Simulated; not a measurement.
# Charge state −1 of H_I in NaI (Fm-3m), part 2 of 2

One charge state (−1) of a hydrogen on a lattice site in NaI (Fm-3m), run in a cell of 54 host atoms with 1 I taken out and 1 H put in.

Plane-wave PAW DFT, PBEsol; relaxation and single points of a defect supercell at fixed charge in a uniform background.

So far: Starting point; Relaxing the atoms, PBEsol.

**3. Single point**

Level of this step: plane-wave PAW DFT, PBEsol; single point of a charged defect supercell on the structure relaxed with PBEsol; PAW set soft_1.

Defect states can disperse in a cell of this size, so the energy is taken again at a 2×2×2 shifted mesh, on the relaxed structure. This run also reports how far each state near the gap is spread, and the spin density at the nuclei.

The sampling is now a 2×2×2 shifted mesh.

Contents of qm1_M1.point/input.yaml:

```yaml
crystal:
  checkpoint: "../qm1_M1.relax.run"
  host: checkpoint
total_charge: -1
basis:
  ecutwfc: 420
  xc_grid: 2
hamiltonian:
  xc: pbesol
  pseudopotentials: { kind: paw, paw: { folder: soft_1 }, xc_functional: pbe }
kpoints:
  mp_grid: { grid: [2, 2, 2], shift: [0.5, 0.5, 0.5] }
magnetization:
  spin_polarized: true
  initial_magnetization: 1
  spin_locking: { lock_magnetization: hard }
scf:
  occupations: { method: fermi_dirac, width: 0.01 }
  max_iter: 100
output:
  forces: true
  eigenvalues: true
  charged_corrections:
    epsilon: 3.48
    static_epsilon: 7.34
    defect_position: [0.5, 0.5, 0.5]
  eigenstates: { localisation: true }
  populations: true
  efg: {}
  band_densities: [{ bands: [v1, v1] }, { bands: [c1, c1] }]
  write_density: true
  write_potential: true
  volumetric_format: npy
checkpoint:
  read: "../qm1_M1.relax.run"
  write: "../qm1_M1.point.run"
  compress: false
  write_wavefunctions: false
  write_every: 100000
```

The run is started by

```
$ dft run input.yaml --threads 4 --pin off --max-ram 15073MiB --backend cpu --events-out ev --progress --plain --runs-dir out
```

Numbers of over 12 decimals in the logs are rounded to 6 here.

What it wrote:

```text
[...]
crystal.checkpoint: the structure is that of <dir>, a `relax` run, at its step 14: its result, under pbesol at a charge of -1 e; 54 atoms read, 0 with a starting moment; crystal.structure_sha256 for this input is
I: output.efg is read without spin–orbit coupling, which moves field gradients at and beside such atoms by some per cent and up to a factor of two; PAW files take it under magnetization.noncollinear and magnetization.spin_orbit
[...]
Crystal: 54 atoms, lattice volume = 1771.634 Å³
Basis set: ecut = 420 eV, 34621 PW (Γ), exchange–correlation on 192×192×192 points (8 copies of the dense FFT grid, shifted against one another)
Bands: 413, of which v1, the nominal top of the filled ones, is band 344 counted from 1 (343 counted from 0)
Symmetry: 1 space group operations
[...]
k-points: 4 of 8 (time reversal used)
[...]
Stability of the state it starts from, as read at its close in the collinear treatment: not read negative (Ritz values of 1 − χ₀K, real part plus size of imaginary part, from 1.1 to 1.3, by its mixing steps under no symmetry); [...]
Starting moments: Σ|m| = 1 μB on 54 of 54 sites; this step starts from the density that it was given
[...]
iter 1 solved again at ethr=8.04e-6 eV; its pass at ethr=3.10e-3 eV (dr2=5.52e-2 eV) is discarded
[...]
SCF iter   8: F=-233164.339009 eV  HF=-233164.339009 eV  |F-HF|=2.91e-11  |Δ(HF+E_count)|=   1.66e-9  Δρ=4.47e-7 (↑4.47e-7 ↓3.25e-7)  dr2=2.12e-8  dr2_m=4.40e-10  M=1.000 μB ∫|m|=1.033 μB  ethr=1.46e-11  ⟨swp⟩=19.9  Hψ=26988  notcnv=0
SCF 1 converged in 8 iterations: F = -233164.339009 eV  dr2 = 2.12e-8
[...]
SCF converged after 8 iterations
[...]
Magnetization: 1.0000 μB (344.0000 up, 343.0000 down)
Absolute magnetization: 1.0249 μB (∫|ρ↑−ρ↓|, with the PAW one-centre terms)
[...]
Per-site moments (μB) at R_I (Å): [(0.00633534, 1.317252), (0.0038666, 1.317594), (0.00820213, 1.309577), [... 51 left out ...]
Free energy (F): -233164.339009 eV
[...]
Internal energy: -233164.339009 eV  (E = F + TS)
E sigma→0 (E₀):  -233164.339009 eV
Entropy (-TS):   -0.000000 eV (-0.000 meV/atom)
Fermi energy:    7.081617 (↑ 7.413406, ↓ 5.263148) eV
[...]
--- Forces (eV/Å), atoms counted from 1 ---
  atom   1  Na     0.00167186    -0.00738321     0.00096423
  atom   2  I      0.00195940     0.00325247     0.00271350
  [... 9 atoms left out ...]
  atom  12  I      0.02913419    -0.00555636    -0.01764532
  [... 15 atoms left out ...]
  atom  28  H      0.04302730    -0.06672346     0.04451865
  atom  29  Na     0.00431842     0.03095565     0.07945914
  atom  30  I      0.04774425     0.02868242     0.00458322
  [... 2 atoms left out ...]
  atom  33  Na     0.01256198     0.06139217     0.01143621
  [... 1 atom left out ...]
  atom  35  Na    -0.06935595    -0.00452132    -0.01843479
  [... 9 atoms left out ...]
  atom  45  Na     0.07857899     0.03157803     0.00402654
  atom  46  I      0.00434578     0.02837477     0.04713403
  atom  47  Na    -0.02303953    -0.09111062    -0.02297811
  [... 3 atoms left out ...]
  atom  51  Na    -0.01810295    -0.00377730    -0.06965935
  [... 3 atoms left out ...]
  max |Σ_I F_I| component: 2.13e-5 eV/Å
--- PAW observables at the nuclei: V_zz in 10²¹ V/m², potentials from the cell's mean, atoms counted from 1 ---
  [... 22 lines on atoms farther from the defect left out ...]
  atom  12  I  V_zz =    +2.985379   η = 0.5597   by run symmetry: allowed
            electrostatic potential = -8885.513455 V   contact ρ = 1713241.098491 e/Å³   contact ρ_s (e/Å³): all electrons +3.013443, valence +3.006519
  [... 30 lines on atoms farther from the defect left out ...]
  atom  28  H  V_zz =    -0.117152   η = 0.0920   by run symmetry: allowed
[...]
atom  29  Na V_zz =    +0.381850   η = 0.0504   by run symmetry: allowed
[...]
atom  30  I  V_zz =    +3.275408   η = 0.5529   by run symmetry: allowed
[...]
atom  33  Na V_zz =    -0.703530   η = 0.0622   by run symmetry: allowed
[...]
atom  35  Na V_zz =    -0.684053   η = 0.0204   by run symmetry: allowed
[...]
atom  45  Na V_zz =    +0.382247   η = 0.0504   by run symmetry: allowed
[...]
atom  46  I  V_zz =    +3.273595   η = 0.5537   by run symmetry: allowed
[...]
atom  47  Na V_zz =    +0.365813   η = 0.0057   by run symmetry: allowed
[...]
atom  51  Na V_zz =    -0.683414   η = 0.0208   by run symmetry: allowed
[...]
--- Charged-cell corrections in eV (Makov–Payne, q = -1.000 e, ε = 3.480 of the electrons, 7.340 with the ions) ---
[...]
E_corr1          = +0.493845  (monopole, q²α_M/2εL)
  F Makov-Payne    = n/a  (the rows are of the electrons' constant alone; dft place-levels tells what screens the charge)
[...]
--- Band table (eV; the first three rows and the last of 8) ---
[...]
[... further k-points left out ...]
--- Löwdin populations: 54 sites ---
  site symbol       q [e]    m [muB]
     0     Na      8.4091     0.0164
     1      I     17.5758     0.0064
  [... 9 atoms left out ...]
    11      I     17.5762     0.0076
  [... 15 atoms left out ...]
    27      H      1.5443     0.0097
    28     Na      8.4432     0.0756
    29      I     17.5764     0.0075
  [... 2 atoms left out ...]
    32     Na      8.4151     0.0104
  [... 1 atom left out ...]
    34     Na      8.4247     0.0212
  [... 9 atoms left out ...]
    44     Na      8.4434     0.0758
    45      I     17.5764     0.0075
    46     Na      8.4500     0.0829
  [... 3 atoms left out ...]
    50     Na      8.4247     0.0212
  [... 3 atoms left out ...]
  spilling = 0.001822 (of n_electrons = 687.000000)
--- Band densities, each state counted as filled ---
  window                                       electrons  max residual (eV)  cut levels
  bands: [v1, v1]                    1.000000 + 1.000000             2.3e-4           0
  bands: [c1, c1]                    1.000000 + 1.000000             1.5e-4           0
```

Elapsed: 9.4 min, on 4 threads of Arm Neoverse V1, shared host; peak memory 12 GiB; 34 min of CPU time.

Under PBEsol at a 2×2×2 shifted mesh the largest force component on this structure is 0.09 eV/Å.

From eigenstates.tsv, first k-point; energies on the run's zero. The participation number counts the atoms that a state is spread over, of 54; bands count from 0.

| spin | band | energy (eV) | occupation | participation | largest share on | share |
| --- | --- | --- | --- | --- | --- | --- |
| down | 337 | 2.801 | 1.00 | 16.7 | I14 | 0.13 |
| down | 338 | 2.860 | 1.00 | 25.4 | I18 | 0.06 |
| down | 339 | 2.866 | 1.00 | 20.7 | I14 | 0.14 |
| down | 340 | 2.981 | 1.00 | 26.7 | I14 | 0.07 |
| down | 341 | 2.990 | 1.00 | 20.4 | I50 | 0.11 |
| down | 342 | 3.575 | 1.00 | 2.0 | H28 | 0.71 |
| down | 343 | 6.900 | 0.00 | 51.5 | Na29 | 0.03 |
| down | 344 | 7.742 | 0.00 | 37.8 | Na45 | 0.06 |
| down | 345 | 7.893 | 0.00 | 31.5 | Na47 | 0.11 |
| down | 346 | 7.968 | 0.00 | 39.7 | Na7 | 0.07 |
| down | 347 | 7.976 | 0.00 | 37.2 | Na49 | 0.05 |
| up | 338 | 2.855 | 1.00 | 25.4 | I18 | 0.06 |
| up | 339 | 2.861 | 1.00 | 20.6 | I14 | 0.14 |
| up | 340 | 2.977 | 1.00 | 26.6 | I14 | 0.07 |
| up | 341 | 2.986 | 1.00 | 20.3 | I50 | 0.11 |
| up | 342 | 3.519 | 1.00 | 2.0 | H28 | 0.70 |
| up | 343 | 6.845 | 1.00 | 50.7 | Na45 | 0.03 |
| up | 344 | 7.635 | 0.00 | 22.9 | Na45 | 0.11 |
| up | 345 | 7.755 | 0.00 | 23.0 | Na47 | 0.15 |
| up | 346 | 7.926 | 0.00 | 36.2 | Na29 | 0.06 |
| up | 347 | 7.931 | 0.00 | 38.1 | Na7 | 0.06 |
| up | 348 | 7.965 | 0.00 | 38.1 | Na13 | 0.05 |

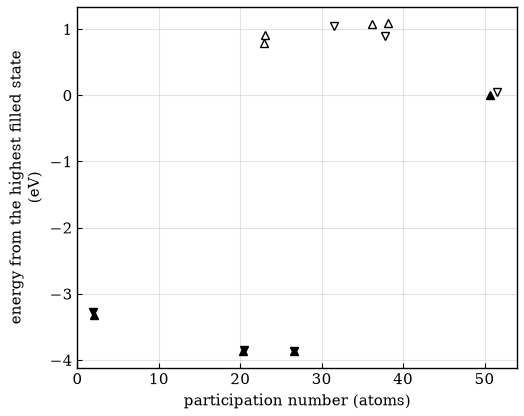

States next to the filling edge at the first k-point: energy against spread. Filled marks are occupied, open marks empty; triangles up and down are the spins.

Valence electrons by atom (Löwdin), nearest atoms first, with the excess over far atoms of the same element, which can also hold differences between inequivalent host sites (the log counts sites from 0):

| atom | distance from the centre (Å) | electrons | excess |
| --- | --- | --- | --- |
| H28 | 0.78 | 1.544 | - |
| Na33 | 2.68 | 8.415 | 0.006 |
| Na35 | 2.69 | 8.425 | 0.015 |
| Na51 | 2.69 | 8.425 | 0.015 |
| Na29 | 3.31 | 8.443 | 0.034 |
| Na45 | 3.32 | 8.443 | 0.034 |
| Na47 | 3.32 | 8.450 | 0.041 |
| I30 | 4.46 | 17.576 | -0.001 |

The atoms' spheres hold 0.33 of the 1 μB, none over 0.03 μB.

Contact couplings A = (2/3) μ0 ge μB gN μN ρs / (2S h), for each element's most abundant magnetic isotope:

| atom | isotope | distance from the centre (Å) | contact spin density (e/Å³) | A (MHz) |
| --- | --- | --- | --- | --- |
| I24 | 127I | 4.48 | 4.10 | 547.1 |
| I40 | 127I | 4.49 | 4.10 | 547.0 |
| I22 | 127I | 4.49 | 3.47 | 463.3 |
| I44 | 127I | 4.47 | 3.02 | 402.7 |
| I12 | 127I | 4.46 | 3.01 | 402.1 |
| I30 | 127I | 4.46 | 2.53 | 337.5 |
| I46 | 127I | 4.46 | 2.53 | 337.3 |
| I26 | 127I | 4.47 | 2.34 | 312.9 |
| I10 | 127I | 4.46 | 2.34 | 312.2 |
| I42 | 127I | 6.46 | 2.22 | 295.7 |

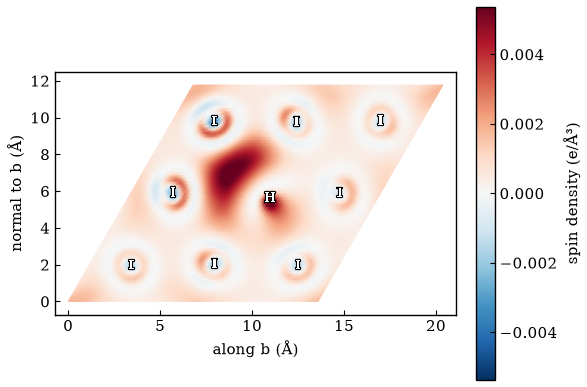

Spin density in the bc plane at fractional x = 0.500, through the centre, with atoms of I and H within 0.45 Å of it.

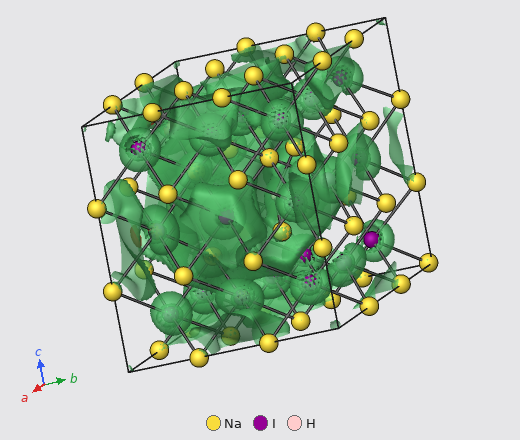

Surfaces of spin density = ±7.9e-4 e/Å³, which hold about 50 % of the integral of its size. The two colours are the two signs.

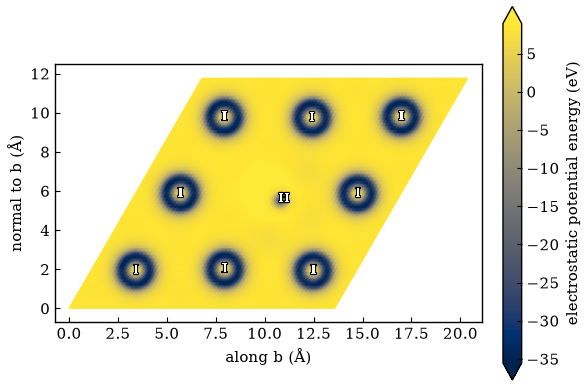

Electrostatic potential energy in the bc plane at fractional x = 0.500, through the centre, with atoms of I and H within 0.45 Å of it. With pseudopotentials it is smooth inside the atoms' cores, unlike the true potential.

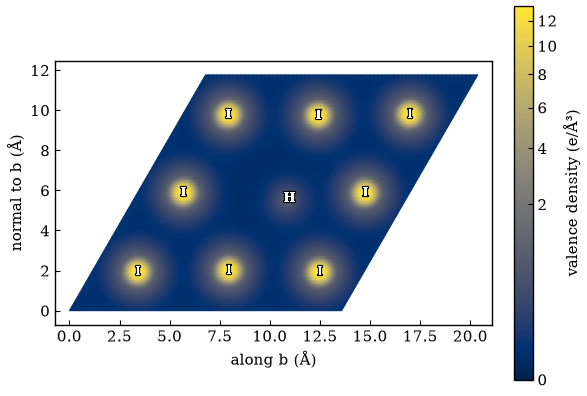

Valence density in the bc plane at fractional x = 0.500, through the centre, with atoms of I and H within 0.45 Å of it. It is the smooth field of the valence electrons, not physical close to the nuclei. The colour scale is stretched toward low values.

From the caveats of place-levels on the PBEsol run of this state at a 2×2×2 shifted mesh, each cut to its opening words:

- charge −1 (1 μB): it parts from the run at its places by a charge that spreads by about 3 Å along one vector (1.9 Å or more is wide), by its potential at epsilon 3.48, taken for [...]
- charge −1 (1 μB): a band-filling correction moves a carrier to the host's band edge, which changes its energy by -0.714 eV
- charge −1 (1 μB): its alignment with the host at atomic sites is doubtful: the cell is too small to show whether the defect's potential has decayed: take a larger one
- charge −1 (1 μB): its moments are held at its close (magnetization.spin_locking), by a field of 0.181 eV a Bohr magneton, and its energy and levels are of the state that this [...]

**4. Summary of results**

```
charge                                                                 : −1
total moment                                                           : 1.00 μB, locked in the input
energy gained in the first finished relaxation of this state as set up : 0.46 eV, from the randomly displaced start
largest displacement from the ideal sites                              : 0.78 Å
neighbours of H28                                                      : Na 2.29, Na 2.30, Na 2.30, Na 3.82, Na 3.82, Na 3.82 Å
move of H28 off its site                                               : 0.78 Å
states at the filling edge                                             : highest filled above lowest empty
```

What this shows: At charge −1 the cell relaxes by 0.46 eV from its start (a figure that depends in part on that start) in its first finished relaxation; after the last one (PBEsol) atoms stand up to 0.78 Å from the ideal sites. place-levels (PBEsol) holds charge −1 at 1 μB, and puts (0/−1) at 3.63 eV (with band filling) above the valence top, with a gap of 3.59 eV. The energy fell by 0.458 eV from the randomly displaced start; against the sites as typed, H28 ends farthest off, by 0.78 Å, once the mean shift is taken out. H28 ends 0.78 Å from where it was put, so the defect's name tells the start alone. Against a neutral run at the same places, place-levels reads the difference in charge as wide (3.03 Å where it is widest against the cell, wide from 1.92 Å); the carrier so read can be that of either run. Under PBEsol at a 2×2×2 shifted mesh, the highest filled level lies above the lowest empty one, over k-points or spin channels, under a smearing of 0.01 eV. Under PBEsol at a 2×2×2 shifted mesh, the place-levels run that reads this state adds a band-filling term of -0.71 eV, which it does where it finds carriers beyond a band edge of the host. Under PBEsol the spin or a carrier reads as spread out; as far as it is, those hyperfine couplings shrink as the cell grows and aren't those of a centre alone. What this leaves open: PBEsol makes the gap too small and tends to spread out bound carriers; spin–orbit coupling, which can matter with heavy atoms, is left out.

[Logs are printed without paths, hosts, clocks, repeated set-up lines and the standing remarks that a program may print on its own settings, such as how far it seeks lower states.]

[Hosts, paths, dates, database ids (printed as entryN), source tags and the programs' standing remarks are cut or masked in the printed files.]

[A defect's name tells the site on which it was built; relaxed atoms can leave that site.]

[For some hosts the program warned that the k-mesh of the response run may be too coarse for force constants and the static dielectric constant; such warnings are not shown here.]
